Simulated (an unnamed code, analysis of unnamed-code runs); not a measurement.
# Al_N (0) in a 72-atom cell of AlN (P6_3mc)

How does the lattice of AlN (P6_3mc) respond to Al_N at charge 0, and which states lie at the filling edge? The model is a cell of 72 host atoms with 1 N taken out and 1 Al put in.

Program: the unnamed code. Level of theory: plane-wave PAW DFT, PBE; relaxation and single points of a defect supercell. Results are calculated unless marked as measured.

## 1. The starting structure

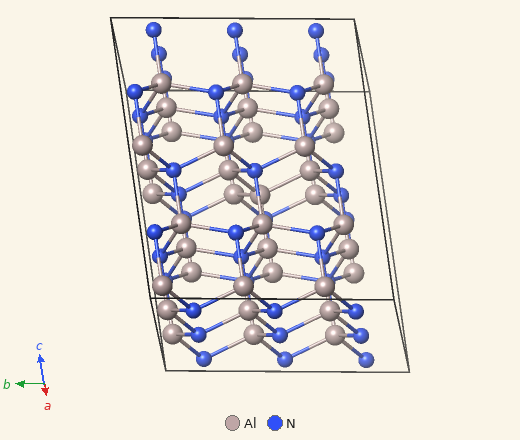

Start, viewed from a free direction; aluminium light grey, nitrogen blue. Some periodic images of atoms are drawn too.

The cell holds 72 atoms: 37 Al and 35 N. Cell: a = 9.389 Å, b = 9.389 Å, c = 10.035 Å, α = 90.0°, β = 90.0°, γ = 120.0°. It derives from AlN (space group P6_3mc). Nearest the centre at fractional (0.556, 0.444, 0.440): Al35 at 0.00 Å, Al26 at 1.90 Å, Al58 at 1.90 Å, Al34 at 1.90 Å, Al33 at 1.91 Å, N28 at 3.09 Å, N32 at 3.09 Å, N60 at 3.09 Å.

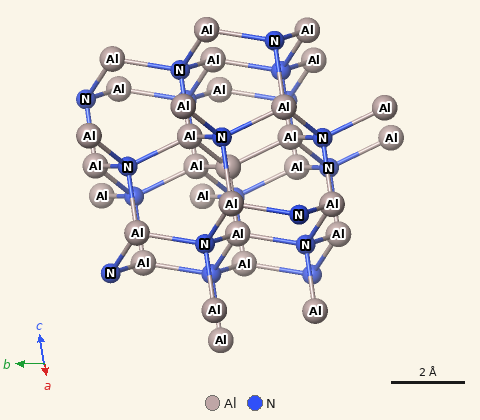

The atoms within 5 Å of the centre.

As a file:

```xyz
72
Lattice="9.3893 0.0000 0.0000 -4.6946 8.1313 0.0000 0.0000 0.0000 10.0348" Properties=species:S:1:pos:R:3 pbc="T T T"
Al    1.5649    0.9035    2.5049
Al    0.0000    1.8070    5.0136
N     1.5649    0.9035    4.4192
N     0.0000    1.8070    1.9104
Al    1.5649    0.9035    7.5223
Al    0.0000    1.8070   10.0310
N     1.5649    0.9035    9.4366
N     0.0000    1.8070    6.9279
Al    0.0000    3.6139    2.5049
Al   -1.5649    4.5174    5.0136
N     0.0000    3.6139    4.4192
N    -1.5649    4.5174    1.9104
Al    0.0000    3.6139    7.5223
Al   -1.5649    4.5174   10.0310
N     0.0000    3.6139    9.4366
N    -1.5649    4.5174    6.9279
Al   -1.5649    6.3244    2.5049
Al   -3.1298    7.2279    5.0136
N    -1.5649    6.3244    4.4192
N    -3.1298    7.2279    1.9104
Al   -1.5649    6.3244    7.5223
Al   -3.1298    7.2279   10.0310
N    -1.5649    6.3244    9.4366
N    -3.1298    7.2279    6.9279
Al    4.6946    0.9035    2.5049
Al    3.1298    1.8070    5.0136
N     4.6946    0.9035    4.4192
N     3.1298    1.8070    1.9104
Al    4.6946    0.9035    7.5223
Al    3.1298    1.8070   10.0310
N     4.6946    0.9035    9.4366
N     3.1298    1.8070    6.9279
Al    3.1298    3.6139    2.5049
Al    1.5649    4.5174    5.0136
Al    3.1298    3.6139    4.4192
N     1.5649    4.5174    1.9104
Al    3.1298    3.6139    7.5223
Al    1.5649    4.5174   10.0310
N     3.1298    3.6139    9.4366
N     1.5649    4.5174    6.9279
Al    1.5649    6.3244    2.5049
Al    0.0000    7.2279    5.0136
N     1.5649    6.3244    4.4192
N     0.0000    7.2279    1.9104
Al    1.5649    6.3244    7.5223
Al    0.0000    7.2279   10.0310
N     1.5649    6.3244    9.4366
N     0.0000    7.2279    6.9279
Al    7.8244    0.9035    2.5049
Al    6.2595    1.8070    5.0136
N     7.8244    0.9035    4.4192
N     6.2595    1.8070    1.9104
Al    7.8244    0.9035    7.5223
Al    6.2595    1.8070   10.0310
N     7.8244    0.9035    9.4366
N     6.2595    1.8070    6.9279
Al    6.2595    3.6139    2.5049
Al    4.6946    4.5174    5.0136
N     6.2595    3.6139    4.4192
N     4.6946    4.5174    1.9104
Al    6.2595    3.6139    7.5223
Al    4.6946    4.5174   10.0310
N     6.2595    3.6139    9.4366
N     4.6946    4.5174    6.9279
Al    4.6946    6.3244    2.5049
Al    3.1298    7.2279    5.0136
N     4.6946    6.3244    4.4192
N     3.1298    7.2279    1.9104
Al    4.6946    6.3244    7.5223
Al    3.1298    7.2279   10.0310
N     4.6946    6.3244    9.4366
N     3.1298    7.2279    6.9279
```

Screening for the image-charge correction: ε∞ = (4.49, 4.49, 4.72), ε0 = (8.15, 8.15, 9.65), computed on the host (DFPT, PBEsol, on the r2SCAN cell), and a cell off the functional's own equilibrium shifts the ionic part.

The cell's shortest repeat is 9.4 Å.

## 2. Relaxing the atoms, PBE

Each atom starts 0.05 Å or so off its site in a random direction: a symmetric start keeps its symmetry, and would miss off-centre moves and Jahn–Teller distortions. Forces are taken at the zone centre alone.

Input file q0.relax_smeared/input.yaml:

```yaml
crystal:
  lattice:
    - [3.12975696, 3.0e-08, 0.0]
    - [-1.5648785, 2.71044902, 0.0]
    - [0.0, 0.0, 5.0174033]
  atoms:
    - { symbol: Al, position: [0.66666667, 0.33333333, 0.49923537] }
    - { symbol: Al, position: [0.33333333, 0.66666667, 0.99923537] }
    - { symbol: "N", position: [0.66666667, 0.33333333, 0.88076463] }
    - { symbol: "N", position: [0.33333333, 0.66666667, 0.38076463] }
  supercell: [3, 3, 2]
  defects: [{ substitution: { at: 34, symbol: Al } }]
basis:
  ecutwfc: 420
  xc_grid: 2
hamiltonian:
  xc: pbe
  pseudopotentials: { kind: paw, paw: { folder: soft_1 } }
kpoints:
  mp_grid: { grid: [1, 1, 1] }
scf:
  occupations: { method: fermi_dirac, width: 0.01 }
  max_iter: 60
output:
  forces: true
  charged_corrections: { epsilon: [4.49, 4.49, 4.72], static_epsilon: [8.15, 8.15, 9.65] }
relax:
  f_tol: 0.01
  max_steps: 80
  random_displacement: { amplitude: 0.05, seed: 269 }
checkpoint:
  write: "../q0.relax_smeared.run"
  compress: false
  write_wavefunctions: true
  write_every: 100000
```

The run is started by

```sh
dft run input.yaml --threads 4 --pin off --max-ram 7536MiB --backend cpu --events-out ev --progress --plain --runs-dir out
```

Numbers of over 12 decimals in the logs are rounded to 6 here.

What it wrote:

```text
[... repeated set-up lines and file paths are left out, and long positions are rounded to six places ...]
Engine: dft, aarch64-unknown-linux-gnu
Pseudopotentials: kind: paw
Pseudopotential: Al, paw, valence charge 3, recommended cutoff 420 eV (normal), soft_1/Al.paw
Pseudopotential: N, paw, valence charge 5, recommended cutoff 420 eV (normal), soft_1/N.paw
Functional definition: PBE
  parameter kappa = 0.804
  parameter beta = 0.066725
  exchange = pbe_x(kappa = kappa, mu = beta*pi^2/3)
  correlation = pbe_c(beta = beta)
Crystal: 72 atoms, lattice volume = 766.132 Å³
Basis set: ecut = 420 eV, 14913 PW (Γ), exchange–correlation on 128×128×144 points (8 copies of the dense FFT grid, shifted against one another)
Bands: 215, of which v1, the nominal top of the filled ones, is band 143 counted from 1 (142 counted from 0)
Symmetry: 1 space group operations
k-points: 1
Non-local potential: Al, projectors of the file, l = 0: 2, l = 1: 2, l = 2: 1
Non-local potential: N, projectors of the file, l = 0: 2, l = 1: 2, l = 2: 1
PAW form: soft (Blöchl's): semilocal exchange-correlation on the pseudo side does not see the compensation charge
PAW one-centre angular grid: Al, 110 points (default); XC on 64 Gauss nodes
PAW one-centre angular grid: N, 110 points (default); XC on 64 Gauss nodes
Initial density: superposition of atomic densities (chi_scale 0.1, normalization cell, long waves kept (reshape's long-wave potential 0.37 eV rms))
Initial wavefunctions: pseudopotential atomic-orbital guess
Functional: x = pbe(κ = 0.804, μ = 0.219515), c = pbe(β = 0.066725)
SCF iter   1: F=—  HF=-33453.431138 eV  |F-HF|=—  |Δ(HF+E_count)|=         —  Δρ=1.33e-1  dr2=1.72e2  ethr=3.10e-3  ⟨swp⟩=6.0  Hψ=959  notcnv=0  defer=24
preconditioner: auto → Resta (q_TF=auto, 2.315 Å⁻¹)  ε∞=3.7  [insulator: Δε(μ)=0.082 eV  Ē_g=13.684 eV  σ=0.010 eV  W_gap=0.97  n_scr=156 (ndim 8)  ℏωp=22.7 eV  f_vac=0.000  D(μ)=6.37/eV (n_scr^D=20)  ε∞_Penn≈3.7]
SCF iter   2: F=—  HF=-33408.193657 eV  |F-HF|=—  |Δ(HF+E_count)|=    4.52e1  Δρ=5.09e-2  dr2=2.51e1  ethr=3.10e-3  ⟨swp⟩=3.0  Hψ=401  notcnv=0  defer=66
SCF iter   3: F=—  HF=-33402.355180 eV  |F-HF|=—  |Δ(HF+E_count)|=    5.84e0  Δρ=2.29e-2  dr2=4.48e0  ethr=3.10e-3  ⟨swp⟩=3.0  Hψ=374  notcnv=0  defer=66
SCF iter   4: F=—  HF=-33401.786249 eV  |F-HF|=—  |Δ(HF+E_count)|=   5.69e-1  Δρ=1.14e-2  dr2=1.23e0  ethr=1.57e-3  ⟨swp⟩=3.0  Hψ=265  notcnv=0  defer=66
SCF iter   5: F=—  HF=-33401.778011 eV  |F-HF|=—  |Δ(HF+E_count)|=   8.24e-3  Δρ=9.66e-3  dr2=1.09e0  ethr=4.30e-4  ⟨swp⟩=2.0  Hψ=252  notcnv=0  defer=66
SCF iter   6: F=—  HF=-33401.732470 eV  |F-HF|=—  |Δ(HF+E_count)|=   4.55e-2  Δρ=5.08e-3  dr2=3.23e-1  ethr=3.81e-4  ⟨swp⟩=1.0  Hψ=149  notcnv=0  defer=66
SCF iter   7: F=—  HF=-33401.759428 eV  |F-HF|=—  |Δ(HF+E_count)|=   2.70e-2  Δρ=7.45e-3  dr2=6.51e-1  ethr=1.13e-4  ⟨swp⟩=2.0  Hψ=157  notcnv=0  defer=66
SCF iter   8: F=—  HF=-33401.733858 eV  |F-HF|=—  |Δ(HF+E_count)|=   2.56e-2  Δρ=3.38e-3  dr2=1.33e-1  ethr=1.13e-4  ⟨swp⟩=1.0  Hψ=149  notcnv=0  defer=66
SCF iter   9: F=—  HF=-33401.733060 eV  |F-HF|=—  |Δ(HF+E_count)|=   7.98e-4  Δρ=2.99e-3  dr2=1.04e-1  ethr=4.67e-5  ⟨swp⟩=1.0  Hψ=149  notcnv=0  defer=66
SCF iter  10: F=—  HF=-33401.733390 eV  |F-HF|=—  |Δ(HF+E_count)|=   3.30e-4  Δρ=2.91e-3  dr2=9.94e-2  ethr=3.63e-5  ⟨swp⟩=1.0  Hψ=149  notcnv=0  defer=66
SCF iter  11: F=—  HF=-33401.733271 eV  |F-HF|=—  |Δ(HF+E_count)|=   1.19e-4  Δρ=2.85e-3  dr2=9.65e-2  ethr=3.48e-5  ⟨swp⟩=1.0  Hψ=149  notcnv=0  defer=66
SCF iter  12: F=—  HF=-33401.730822 eV  |F-HF|=—  |Δ(HF+E_count)|=   2.45e-3  Δρ=6.71e-4  dr2=5.41e-3  ethr=3.37e-5  ⟨swp⟩=1.0  Hψ=149  notcnv=0  defer=66
SCF iter  13: F=—  HF=-33401.730720 eV  |F-HF|=—  |Δ(HF+E_count)|=   1.01e-4  Δρ=2.17e-4  dr2=5.88e-4  ethr=1.89e-6  ⟨swp⟩=1.0  Hψ=149  notcnv=0  defer=66
SCF iter  14: F=—  HF=-33401.730801 eV  |F-HF|=—  |Δ(HF+E_count)|=   8.08e-5  Δρ=7.80e-5  dr2=8.41e-5  ethr=2.06e-7  ⟨swp⟩=1.0  Hψ=215  notcnv=0  defer=66
SCF iter  15: F=—  HF=-33401.730803 eV  |F-HF|=—  |Δ(HF+E_count)|=   1.65e-6  Δρ=1.12e-4  dr2=1.47e-4  ethr=2.94e-8  ⟨swp⟩=1.0  Hψ=149  notcnv=0  defer=66
SCF iter  16: F=—  HF=-33401.730799 eV  |F-HF|=—  |Δ(HF+E_count)|=   3.51e-6  Δρ=3.57e-5  dr2=1.74e-5  ethr=2.94e-8  ⟨swp⟩=1.0  Hψ=149  notcnv=0  defer=66
SCF iter  17: F=—  HF=-33401.730799 eV  |F-HF|=—  |Δ(HF+E_count)|=   4.28e-7  Δρ=1.64e-5  dr2=4.30e-6  ethr=6.09e-9  ⟨swp⟩=1.0  Hψ=149  notcnv=0  defer=66
SCF iter  18: F=-33401.730797 eV  HF=-33401.730799 eV  |F-HF|=1.59e-6  |Δ(HF+E_count)|=   1.24e-7  Δρ=1.19e-5  dr2=2.04e-6  ethr=8.74e-10  ⟨swp⟩=3.0  Hψ=471  notcnv=0
SCF 1 converged in 18 iterations: F = -33401.730797 eV  dr2 = 2.04e-6
  greatest PAW one-centre occupation: 0.791 electrons in one spin orbital (limit 2), on the N atom at site 35 (counted from 0), in its partial waves of l = 0
relax step   1: F+E_penalty+E_count = -33401.73079724 eV  Δ(F+E_penalty+E_count) = +0.000e0 eV  max|allowed force component| = 1.186e1 eV/Å  Δτ_max = 0.0000 Å  (18 SCF iters, dr2 threshold 2.50e-6 eV, accepted)
[... the SCF cycles and remarks between the steps are left out from here to the last step ...]
relax step   2: F+E_penalty+E_count = -33408.48955156 eV  Δ(F+E_penalty+E_count) = -6.759e0 eV  max|allowed force component| = 4.680e0 eV/Å  Δτ_max = 0.1949 Å  (12 SCF iters, dr2 threshold 1.00e-4 eV, accepted)
relax step   3: F+E_penalty+E_count = -33411.54904505 eV  Δ(F+E_penalty+E_count) = -3.059e0 eV  max|allowed force component| = 9.211e-1 eV/Å  Δτ_max = 0.1996 Å  (11 SCF iters, dr2 threshold 1.00e-4 eV, accepted)
relax step   4: F+E_penalty+E_count = -33411.96201118 eV  Δ(F+E_penalty+E_count) = -4.130e-1 eV  max|allowed force component| = 7.611e-1 eV/Å  Δτ_max = 0.2000 Å  (12 SCF iters, dr2 threshold 5.30e-5 eV, accepted)
relax step   5: F+E_penalty+E_count = -33412.03974758 eV  Δ(F+E_penalty+E_count) = -7.774e-2 eV  max|allowed force component| = 2.527e-1 eV/Å  Δτ_max = 0.0561 Å  (10 SCF iters, dr2 threshold 3.62e-5 eV, accepted)
relax step   6: F+E_penalty+E_count = -33412.03514239 eV  Δ(F+E_penalty+E_count) = +4.605e-3 eV  max|allowed force component| = 4.730e-1 eV/Å  Δτ_max = 0.2000 Å  (7 SCF iters, dr2 threshold 7.04e-6 eV, rejected (line search))
relax step   7: F+E_penalty+E_count = -33412.09127748 eV  Δ(F+E_penalty+E_count) = -5.153e-2 eV  max|allowed force component| = 2.283e-1 eV/Å  Δτ_max = 0.0976 Å  (12 SCF iters, accepted)
relax step   8: F+E_penalty+E_count = -33412.09674787 eV  Δ(F+E_penalty+E_count) = -5.470e-3 eV  max|allowed force component| = 3.389e-1 eV/Å  Δτ_max = 0.0976 Å  (6 SCF iters, dr2 threshold 5.75e-6 eV, accepted)
relax step   9: F+E_penalty+E_count = -33412.12205808 eV  Δ(F+E_penalty+E_count) = -2.531e-2 eV  max|allowed force component| = 1.495e-1 eV/Å  Δτ_max = 0.0449 Å  (6 SCF iters, dr2 threshold 9.38e-5 eV, accepted)
relax step  10: F+E_penalty+E_count = -33412.12771203 eV  Δ(F+E_penalty+E_count) = -5.654e-3 eV  max|allowed force component| = 7.124e-2 eV/Å  Δτ_max = 0.0151 Å  (6 SCF iters, dr2 threshold 4.36e-6 eV, accepted)
relax step  11: F+E_penalty+E_count = -33412.13004160 eV  Δ(F+E_penalty+E_count) = -2.330e-3 eV  max|allowed force component| = 3.641e-2 eV/Å  Δτ_max = 0.0119 Å  (6 SCF iters, dr2 threshold 9.88e-7 eV, accepted)
relax step  12: F+E_penalty+E_count = -33412.13089143 eV  Δ(F+E_penalty+E_count) = -8.498e-4 eV  max|allowed force component| = 3.735e-2 eV/Å  Δτ_max = 0.0072 Å  (6 SCF iters, dr2 threshold 3.01e-7 eV, accepted)
relax step  13: F+E_penalty+E_count = -33412.13255346 eV  Δ(F+E_penalty+E_count) = -1.662e-3 eV  max|allowed force component| = 6.422e-2 eV/Å  Δτ_max = 0.0192 Å  (7 SCF iters, dr2 threshold 3.64e-7 eV, accepted)
relax step  14: F+E_penalty+E_count = -33412.13445334 eV  Δ(F+E_penalty+E_count) = -1.900e-3 eV  max|allowed force component| = 9.234e-2 eV/Å  Δτ_max = 0.0381 Å  (6 SCF iters, dr2 threshold 4.12e-6 eV, accepted)
relax step  15: F+E_penalty+E_count = -33412.13705876 eV  Δ(F+E_penalty+E_count) = -2.605e-3 eV  max|allowed force component| = 6.214e-2 eV/Å  Δτ_max = 0.0085 Å  (6 SCF iters, dr2 threshold 8.53e-6 eV, accepted)
relax step  16: F+E_penalty+E_count = -33412.13912717 eV  Δ(F+E_penalty+E_count) = -2.068e-3 eV  max|allowed force component| = 3.549e-2 eV/Å  Δτ_max = 0.0247 Å  (6 SCF iters, dr2 threshold 1.75e-6 eV, accepted)
relax step  17: F+E_penalty+E_count = -33412.13922238 eV  Δ(F+E_penalty+E_count) = -9.521e-5 eV  max|allowed force component| = 2.685e-2 eV/Å  Δτ_max = 0.0042 Å  (6 SCF iters, dr2 threshold 4.11e-7 eV, accepted)
relax step  18: F+E_penalty+E_count = -33412.13957591 eV  Δ(F+E_penalty+E_count) = -3.535e-4 eV  max|allowed force component| = 1.009e-2 eV/Å  Δτ_max = 0.0052 Å  (6 SCF iters, dr2 threshold 2.35e-7 eV, accepted)
SCF iter   1: F=—  HF=-33412.139054 eV  |F-HF|=—  |Δ(HF+E_count)|=         —  Δρ=6.65e-4  dr2=5.24e-3  ethr=1.57e-5  ⟨swp⟩=6.0  Hψ=587  notcnv=0  defer=30
SCF iter   2: F=—  HF=-33412.138409 eV  |F-HF|=—  |Δ(HF+E_count)|=   6.46e-4  Δρ=1.37e-4  dr2=1.81e-4  ethr=1.83e-6  ⟨swp⟩=2.0  Hψ=249  notcnv=0  defer=41
SCF iter   3: F=—  HF=-33412.138381 eV  |F-HF|=—  |Δ(HF+E_count)|=   2.81e-5  Δρ=7.01e-5  dr2=4.88e-5  ethr=6.32e-8  ⟨swp⟩=2.0  Hψ=255  notcnv=0  defer=41
SCF iter   4: F=—  HF=-33412.139585 eV  |F-HF|=—  |Δ(HF+E_count)|=   1.20e-3  Δρ=1.26e-5  dr2=1.69e-6  ethr=1.71e-8  ⟨swp⟩=2.0  Hψ=256  notcnv=0  defer=41
SCF iter   5: F=—  HF=-33412.139585 eV  |F-HF|=—  |Δ(HF+E_count)|=   1.56e-7  Δρ=3.18e-6  dr2=1.27e-7  ethr=5.92e-10  ⟨swp⟩=2.0  Hψ=255  notcnv=0  defer=41
SCF iter   6: F=-33412.139585 eV  HF=-33412.139585 eV  |F-HF|=6.85e-9  |Δ(HF+E_count)|=   2.26e-8  Δρ=1.04e-6  dr2=1.15e-8  ethr=3.50e-11  ⟨swp⟩=3.0  Hψ=505  notcnv=0
SCF 19 converged in 6 iterations: F = -33412.139585 eV  dr2 = 1.15e-8
relax step  19: F+E_penalty+E_count = -33412.13958504 eV  Δ(F+E_penalty+E_count) = -9.127e-6 eV  max|allowed force component| = 7.543e-3 eV/Å  Δτ_max = 0.0059 Å  (6 SCF iters, accepted)
NSCF: frozen V_eff on 1 k-points
the band table was solved once a step of the walk had ended and its energy, with any forces and stress, was formed, with the checks that follow a solve (1021 applications of the Hamiltonian). They found nothing against the state; [...]
SCF converged after 6 iterations
Free energy (F): -33412.139585 eV
Harris-Foulkes:  -33412.139585 eV  (|F-HF|=6.85e-9)
Internal energy: -33412.139585 eV  (E = F + TS)
E sigma→0 (E₀):  -33412.139585 eV
Entropy (-TS):   -0.000000 eV (-0.000 meV/atom)
Fermi energy:    10.046766 eV
--- Per-component energies (eV) ---
  E_band       = 550.947197
  E_kinetic    = 5540.896709
  E_local      = -7651.893386  (includes V_loc(G=0)·N_el)
  E_nonlocal   = 1578.988845
  E_hartree    = 2868.852690
  E_xc         = -3542.787776
  E_vxc        = -3803.751473  (∫ρ·V_xc dr)
  E_paw        = -21865.037817  (= ΣΔE_a)
  E_vpaw       = -851.026812  (= ΣTr[D̂ρ^β])
  E_aug_tail   = 0.030981  (compensation charges beyond the density's cutoff)
  E_ewald      = -10341.189831
  E_smearing   = -0.000000  (= −TS)
  E_closure    = -0.000000  (closes the sum)
  Σ components = -33412.139585   (vs F -33412.139585, Δ=0.00e0)
--- Forces (eV/Å), atoms counted from 1 ---
  atom   1  Al    -0.00348366    -0.00253240     0.00754344
  atom   2  Al     0.00540729    -0.00437574    -0.00081142
  [... 23 atoms left out ...]
  atom  26  Al    -0.00716288    -0.00005335    -0.00167703
  [... 1 atom left out ...]
  atom  28  N      0.00306935     0.00335573     0.00096803
  [... 3 atoms left out ...]
  atom  32  N      0.00136665     0.00117713     0.00220433
  atom  33  Al    -0.00208820    -0.00122072    -0.00041013
  atom  34  Al    -0.00422699    -0.00055368    -0.00263287
  atom  35  Al     0.00405334    -0.00429534    -0.00127591
  atom  36  N      0.00254493     0.00195566    -0.00597231
  [... 21 atoms left out ...]
  atom  58  Al    -0.00225350     0.00420856     0.00116696
  [... 1 atom left out ...]
  atom  60  N     -0.00436926    -0.00139835     0.00360848
  [... 3 atoms left out ...]
  atom  64  N      0.00208052    -0.00088577     0.00233704
  [... 8 atoms left out ...]
  max |Σ_I F_I| component: 2.93e-5 eV/Å
--- Band table (eV) ---
  k-point 0: bands = ["-8.0731", "-7.2300", "-7.1687", "-6.9766", [... 207 left out ...] "17.3344", "17.4558", "17.4880", "17.6772"]
--- Relaxed structure (19 steps of the walk, 18 accepted, 0 SCFs on fresh bases) ---
  F+E_penalty+E_count = -33412.13958504 eV   max|allowed force component| = 7.543e-3 eV/Å
  atoms:
    - { symbol: Al, position: [0.227577, 0.114182, 0.248850] }
    - { symbol: Al, position: [0.114787, 0.224458, 0.499578] }
    [... 23 atoms left out ...]
    - { symbol: Al, position: [0.451117, 0.206521, 0.518645] }
    [... 1 atom left out ...]
    - { symbol: N, position: [0.438807, 0.210394, 0.172277] }
    [... 3 atoms left out ...]
    - { symbol: N, position: [0.442395, 0.216764, 0.705642] }
    - { symbol: Al, position: [0.554386, 0.444885, 0.178000] }
    - { symbol: Al, position: [0.425502, 0.570934, 0.520981] }
    - { symbol: Al, position: [0.559086, 0.464205, 0.407232] }
    - { symbol: N, position: [0.435500, 0.562154, 0.169036] }
    [... 21 atoms left out ...]
    - { symbol: Al, position: [0.802641, 0.547043, 0.523539] }
    [... 1 atom left out ...]
    - { symbol: N, position: [0.789872, 0.559551, 0.170767] }
    [... 3 atoms left out ...]
    - { symbol: N, position: [0.785074, 0.556910, 0.709299] }
    [... 8 atoms left out ...]
```

Elapsed: 68 s, on 4 threads of Arm Neoverse V1, shared host; peak memory 0.84 GiB.

[end of part 1 of 2]

[Logs are printed without paths, hosts, clocks, repeated set-up lines and the standing remarks that a program may print on its own settings, such as how far it seeks lower states.]

[Hosts, paths, dates, database ids (printed as entryN), source tags and the programs' standing remarks are cut or masked in the printed files.]

[A defect's name tells the site on which it was built; relaxed atoms can leave that site.]

[For some hosts the program warned that the k-mesh of the response run may be too coarse for force constants and the static dielectric constant; such warnings are not shown here.]
